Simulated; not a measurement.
**SiC: an energy map of one atom**

Aim: for SiC, map the energy of atom 1 (Si) over a plane.

The COD entry's cell or inner coordinates are ideal or old and differ from later refinements, so a difference from it is no clean test against experiment.

Program: an electronic-structure code. Level of theory: DFT PBE, scalar-relativistic, plane waves, PAW. These are calculated values, not measurements.

## (1) Starting point

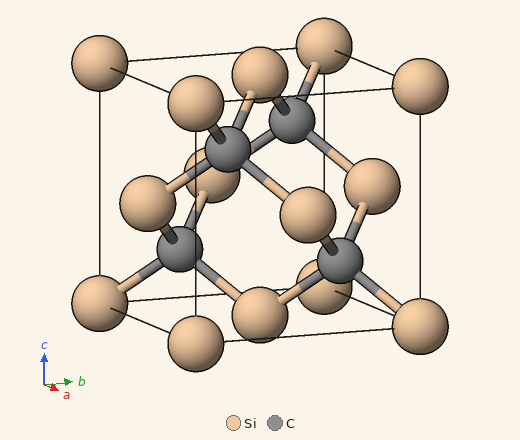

Start, viewed slightly off an axis; silicon light orange, carbon grey. Atoms on the faces are drawn again on the opposite ones. The cell drawn here is the conventional one.

Structure file:

```cif
data_structure
_symmetry_space_group_name_H-M 'P 1'
_symmetry_Int_Tables_number 1
_cell_length_a 3.0745
_cell_length_b 3.0745
_cell_length_c 3.0745
_cell_angle_alpha 60.000
_cell_angle_beta 60.000
_cell_angle_gamma 60.000
_cell_volume 20.55
loop_
_atom_site_label
_atom_site_type_symbol
_atom_site_fract_x
_atom_site_fract_y
_atom_site_fract_z
_atom_site_occupancy
Si1 Si 0.00000 0.00000 0.00000 1
C1 C 0.75000 0.75000 0.75000 1
```

No relaxation comes first: the listed cell is the starting point.

## (2) Zero of energy

Reference values: F = -887.1535 eV; pressure 4.84 GPa; largest force 0.000 eV/Å; gap on the mesh 1.35 eV. It was computed beforehand with the settings of the runs below.

## (3) The scan: an energy map of one atom

Atom 1 (Si) is moved by p along (0.707, 0.707, 0.000) and q along (0.000, 0.000, 1.000) (Å), all else fixed; its images in the other cells move with it. Points alike by symmetry are run once.

## (4) p = -0.600, q = -0.600

Contents of input.yaml:

```yaml
crystal:
  lattice:
    - [0.0, 2.174, 2.174]
    - [2.174, 0.0, 2.174]
    - [2.174, 2.174, 0.0]
  atoms:
    - { symbol: Si, position: [-0.1379944802, -0.1379944802, -0.0571591852] }
    - { symbol: C, position: [0.75, 0.75, 0.75] }
basis:
  ecutwfc: 420
kpoints:
  mp_grid: { grid: [12, 12, 12] }
hamiltonian:
  xc: pbe
scf:
  occupations: { method: gaussian, width: 0.05 }
output:
  forces: true
  stress: true
  eigenvalues: true
  write_density: true
  write_potential: true
  elf: true
  volumetric_format: npy
```

Started as:

```bash
> dft run input.yaml --threads 1 --pin off --max-ram 2560MiB --backend cpu --events-out ev --progress --plain --runs-dir out
```

Standard output, shortened:

```text
Warning: RAYON_NUM_THREADS=1 ignored (pool sized by the plan → 1); use --threads N
[...]
Pseudopotentials: kind: paw
Pseudopotential: Si, paw, valence charge 4, recommended cutoff 420 eV (normal), Si.paw
Pseudopotential: C, paw, valence charge 4, recommended cutoff 420 eV (normal), C.paw
Functional definition: PBE
[...]
Crystal: 2 atoms, lattice volume = 20.550 Å³
Basis set: ecut = 420 eV, 411 PW (Γ), exchange–correlation on 48×48×48 points (8 copies of the dense FFT grid, shifted against one another)
Bands: 8, of which v1, the nominal top of the filled ones, is band 4 counted from 1 (3 counted from 0)
Symmetry: 2 space group operations
Space group: Cm (ITA 8), of the structure as read, at distance tolerance 2.7e-5 Å
k-points: 476 of 1728 (time reversal used)
[...]
SCF iter   1: F=—  HF=-862.389523 eV  |F-HF|=—  |Δ(HF+E_count)|=         —  Δρ=3.84e-2  dr2=2.78e-1  ethr=1.77e-3  ⟨swp⟩=6.1  Hψ=33005  notcnv=0
[...]
SCF iter   7: F=-862.352585 eV  HF=-862.352585 eV  |F-HF|=3.62e-10  |Δ(HF+E_count)|=   2.87e-8  Δρ=2.14e-6  dr2=3.18e-10  ethr=5.19e-10  ⟨swp⟩=5.2  Hψ=19216  notcnv=0
[...]
SCF converged after 7 iterations
Free energy (F): -862.352585 eV
[...]
E sigma→0 (E₀):  -862.352585 eV
Fermi energy:    9.047588 eV
[...]
--- Forces (eV/Å), atoms counted from 1 ---
  atom   1  Si    67.94791792    67.94791792    49.56574095
  atom   2  C    -67.94789840   -67.94789840   -49.56575303
[...]
--- Stress (GPa, compression-positive) ---
      327.179614     323.648757     246.834770
      323.648757     327.179614     246.834770
      246.834915     246.834915     173.058165
  P = ⅓ Tr σ = 275.8058 GPa (2758.058 kbar)
--- Band table (eV; the first three rows and the last of 476) ---
  k-point 0: bands = ["-5.7494", "7.7521", "7.9374", "7.9931", "13.9244", "17.0585", "17.5581", "19.5809"]
[...]
```

Wall time 18 s (1 thread of Arm Neoverse V1, shared host); peak memory 0.39 GiB.

Axes a, b and c in the maps are those of this run's conventional cell (a, b, c = 5.325, 3.075, 3.075 Å).

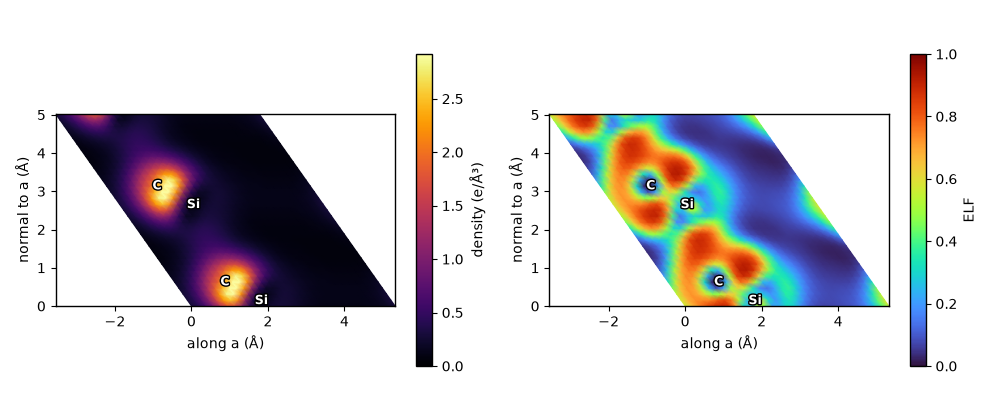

Density (left) and ELF (right) in a lattice plane of the grid's cell (edges 5.33 and 3.07 Å, at 0.500 of the third edge), which holds Si and C. Only atoms in the plane are labelled. Both are smooth fields of the valence electrons: close to the nuclei they are not physical.

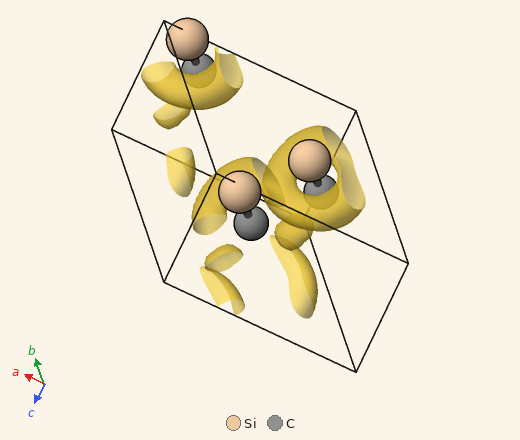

Surface of ELF = 0.85, drawn in one cell.

Maxima of ELF outside the ion cores: 0.93 beside C, off the lines to its neighbours, 0.7 Å from C; 0.92 between the atoms, 0.8 Å from C; 0.89 on the Si–C line, 1.0 Å from Si.

## (5) At p = -0.600, q = 0.000

Contents of input.yaml:

```yaml
crystal:
  lattice:
    - [0.0, 2.174, 2.174]
    - [2.174, 0.0, 2.174]
    - [2.174, 2.174, 0.0]
  atoms:
    - { symbol: Si, position: [0.0, 0.0, -0.1951536655] }
    - { symbol: C, position: [0.75, 0.75, 0.75] }
basis:
  ecutwfc: 420
kpoints:
  mp_grid: { grid: [12, 12, 12] }
hamiltonian:
  xc: pbe
scf:
  occupations: { method: gaussian, width: 0.05 }
output:
  forces: true
  stress: true
  eigenvalues: true
```

Started as:

```bash
> dft run input.yaml --threads 1 --pin off --max-ram 2560MiB --backend cpu --events-out ev --progress --plain --runs-dir out
```

Standard output, shortened:

```text
[...]
SCF converged after 6 iterations
Free energy (F): -883.178995 eV
[...]
E sigma→0 (E₀):  -883.178860 eV
Entropy (-TS):   -0.000269 eV (-0.134 meV/atom)
Fermi energy:    10.500364 eV
[...]
--- Forces (eV/Å), atoms counted from 1 ---
  atom   1  Si    10.38127141    10.38127141    14.97431379
  atom   2  C    -10.38126988   -10.38126988   -14.97434086
[...]
--- Stress (GPa, compression-positive) ---
       32.994416      44.091530      54.375565
       44.091530      32.994416      54.375565
       54.375556      54.375556     106.023909
  P = ⅓ Tr σ = 57.3376 GPa (573.376 kbar)
--- Band table (eV; the first three rows and the last of 476) ---
  k-point 0: bands = ["-6.0539", "7.0451", "9.4937", "10.6073", "14.5969", "16.3339", "18.0026", "18.6354"]
[...]
```

Run time: 10 s. Hardware: 1 thread of Arm Neoverse V1, shared host; peak memory 0.39 GiB.

## (6) Point p = -0.600, q = 0.600

Changes to input.yaml since step 5:

```diff
@@ -6,3 +6,3 @@
   atoms:
-    - { symbol: Si, position: [0.0, 0.0, -0.1951536655] }
+    - { symbol: Si, position: [0.1379944802, 0.1379944802, -0.3331481457] }
     - { symbol: C, position: [0.75, 0.75, 0.75] }
```

Started as:

```bash
> dft run input.yaml --threads 1 --pin off --max-ram 2560MiB --backend cpu --events-out ev --progress --plain --runs-dir out
```

Standard output, shortened:

```text
Warning: RAYON_NUM_THREADS=1 ignored (pool sized by the plan → 1); use --threads N
[...]
[... 4 set-up lines as earlier in the session ...]
[...]
Crystal: 2 atoms, lattice volume = 20.550 Å³
Basis set: ecut = 420 eV, 411 PW (Γ), exchange–correlation on 48×48×48 points (8 copies of the dense FFT grid, shifted against one another)
Bands: 8, of which v1, the nominal top of the filled ones, is band 4 counted from 1 (3 counted from 0)
[... 2 set-up lines as earlier in the session ...]
k-points: 476 of 1728 (time reversal used)
[...]
SCF iter   1: F=—  HF=-885.276200 eV  |F-HF|=—  |Δ(HF+E_count)|=         —  Δρ=4.16e-3  dr2=2.63e-3  ethr=1.77e-3  ⟨swp⟩=5.8  Hψ=31796  notcnv=0
[...]
SCF iter   6: F=-885.276211 eV  HF=-885.276211 eV  |F-HF|=0.00e0  |Δ(HF+E_count)|=   1.34e-9  Δρ=9.54e-7  dr2=1.10e-10  ethr=2.98e-11  ⟨swp⟩=1.4  Hψ=11759  notcnv=0
[...]
SCF converged after 6 iterations
Free energy (F): -885.276211 eV
[...]
E sigma→0 (E₀):  -885.275915 eV
Entropy (-TS):   -0.000591 eV (-0.296 meV/atom)
Fermi energy:    10.906005 eV
[...]
--- Forces (eV/Å), atoms counted from 1 ---
  atom   1  Si    -1.01141426    -1.01141426    -2.89795400
  atom   2  C      1.01141567     1.01141567     2.89793890
[...]
--- Stress (GPa, compression-positive) ---
       30.699395      -7.238722      -6.156912
       -7.238722      30.699395      -6.156912
       -6.156909      -6.156909      -0.969890
  P = ⅓ Tr σ = 20.1430 GPa (201.430 kbar)
--- Band table (eV; the first three rows and the last of 476) ---
  k-point 0: bands = ["-5.9166", "7.8516", "9.1703", "11.3785", "13.9365", "17.1285", "18.1228", "19.5813"]
[...]
```

Wall time 9.7 s (1 thread of Arm Neoverse V1, shared host); peak memory 0.39 GiB.

## (7) p = 0.000, q = -0.600

Changes to input.yaml since step 6:

```diff
@@ -6,3 +6,3 @@
   atoms:
-    - { symbol: Si, position: [0.1379944802, 0.1379944802, -0.3331481457] }
+    - { symbol: Si, position: [-0.1379944802, -0.1379944802, 0.1379944802] }
     - { symbol: C, position: [0.75, 0.75, 0.75] }
```

Started as:

```bash
> dft run input.yaml --threads 1 --pin off --max-ram 2560MiB --backend cpu --events-out ev --progress --plain --runs-dir out
```

Standard output, shortened:

```text
[...]
SCF converged after 6 iterations
Free energy (F): -884.386813 eV
[...]
E sigma→0 (E₀):  -884.386701 eV
Entropy (-TS):   -0.000223 eV (-0.111 meV/atom)
Fermi energy:    10.557740 eV
[...]
--- Forces (eV/Å), atoms counted from 1 ---
  atom   1  Si    -0.00000000     0.00000000     6.93215478
  atom   2  C      0.00000000    -0.00000000    -6.93214446
[...]
--- Stress (GPa, compression-positive) ---
       60.693881      51.336492       0.000000
       51.336492      60.693881       0.000000
        0.000000       0.000000       1.981613
  P = ⅓ Tr σ = 41.1231 GPa (411.231 kbar)
--- Band table (eV; the first three rows and the last of 280) ---
  k-point 0: bands = ["-6.0612", "6.5957", "10.2030", "10.6983", "14.3151", "17.1757", "17.5748", "18.3341"]
[...]
```

Wall time 8.6 s (1 thread of Arm Neoverse V1, shared host); peak memory 0.34 GiB.

## (8) p = -0.600, q = -0.300

Changes to input.yaml since step 7:

```diff
@@ -6,3 +6,3 @@
   atoms:
-    - { symbol: Si, position: [-0.1379944802, -0.1379944802, 0.1379944802] }
+    - { symbol: Si, position: [-0.0689972401, -0.0689972401, -0.1261564254] }
     - { symbol: C, position: [0.75, 0.75, 0.75] }
```

Started as:

```bash
> dft run input.yaml --threads 1 --pin off --max-ram 2560MiB --backend cpu --events-out ev --progress --plain --runs-dir out
```

Standard output, shortened:

```text
[...]
SCF converged after 6 iterations
Free energy (F): -875.702082 eV
[...]
E sigma→0 (E₀):  -875.702082 eV
Fermi energy:    9.459002 eV
[...]
--- Forces (eV/Å), atoms counted from 1 ---
  atom   1  Si    30.32370897    30.32370897    35.73080627
  atom   2  C    -30.32377343   -30.32377343   -35.73086672
[...]
--- Stress (GPa, compression-positive) ---
      128.724333     139.270697     158.572858
      139.270697     128.724333     158.572858
      158.572846     158.572846     187.922512
  P = ⅓ Tr σ = 148.4571 GPa (1484.571 kbar)
--- Band table (eV; the first three rows and the last of 476) ---
  k-point 0: bands = ["-6.0595", "6.9492", "9.1014", "9.3033", "14.4962", "16.6131", "17.1348", "19.2403"]
[...]
```

It took 11 s on 1 thread of Arm Neoverse V1, shared host; peak memory 0.39 GiB.

## (9) p = -0.600, q = 0.300

Changes to input.yaml since step 8:

```diff
@@ -6,3 +6,3 @@
   atoms:
-    - { symbol: Si, position: [-0.0689972401, -0.0689972401, -0.1261564254] }
+    - { symbol: Si, position: [0.0689972401, 0.0689972401, -0.2641509056] }
     - { symbol: C, position: [0.75, 0.75, 0.75] }
```

Started as:

```bash
> dft run input.yaml --threads 1 --pin off --max-ram 2560MiB --backend cpu --events-out ev --progress --plain --runs-dir out
```

Standard output, shortened:

```text
Warning: RAYON_NUM_THREADS=1 ignored (pool sized by the plan → 1); use --threads N
[...]
[... 4 set-up lines as earlier in the session ...]
[...]
Crystal: 2 atoms, lattice volume = 20.550 Å³
Basis set: ecut = 420 eV, 411 PW (Γ), exchange–correlation on 48×48×48 points (8 copies of the dense FFT grid, shifted against one another)
Bands: 8, of which v1, the nominal top of the filled ones, is band 4 counted from 1 (3 counted from 0)
[... 2 set-up lines as earlier in the session ...]
k-points: 476 of 1728 (time reversal used)
[...]
SCF iter   1: F=—  HF=-885.541114 eV  |F-HF|=—  |Δ(HF+E_count)|=         —  Δρ=3.58e-3  dr2=1.84e-3  ethr=1.77e-3  ⟨swp⟩=5.8  Hψ=31987  notcnv=0
[...]
SCF iter   6: F=-885.541500 eV  HF=-885.541500 eV  |F-HF|=1.97e-10  |Δ(HF+E_count)|=   1.10e-8  Δρ=4.44e-6  dr2=2.44e-9  ethr=1.25e-9  ⟨swp⟩=4.5  Hψ=14452  notcnv=0
[...]
SCF converged after 6 iterations
Free energy (F): -885.541500 eV
[...]
E sigma→0 (E₀):  -885.541367 eV
Entropy (-TS):   -0.000265 eV (-0.133 meV/atom)
Fermi energy:    10.999743 eV
[...]
--- Forces (eV/Å), atoms counted from 1 ---
  atom   1  Si     2.43742479     2.43742479     2.22345477
  atom   2  C     -2.43743151    -2.43743151    -2.22348193
[...]
--- Stress (GPa, compression-positive) ---
       13.628559       9.696397       5.823544
        9.696397      13.628559       5.823544
        5.823538       5.823538      36.474932
  P = ⅓ Tr σ = 21.2440 GPa (212.440 kbar)
--- Band table (eV; the first three rows and the last of 476) ---
  k-point 0: bands = ["-5.9477", "7.9379", "8.8549", "11.2906", "14.3963", "17.0400", "17.8157", "18.9836"]
[...]
```

Wall time 9.8 s (1 thread of Arm Neoverse V1, shared host); peak memory 0.39 GiB.

(Continued in part 2 of 2.)
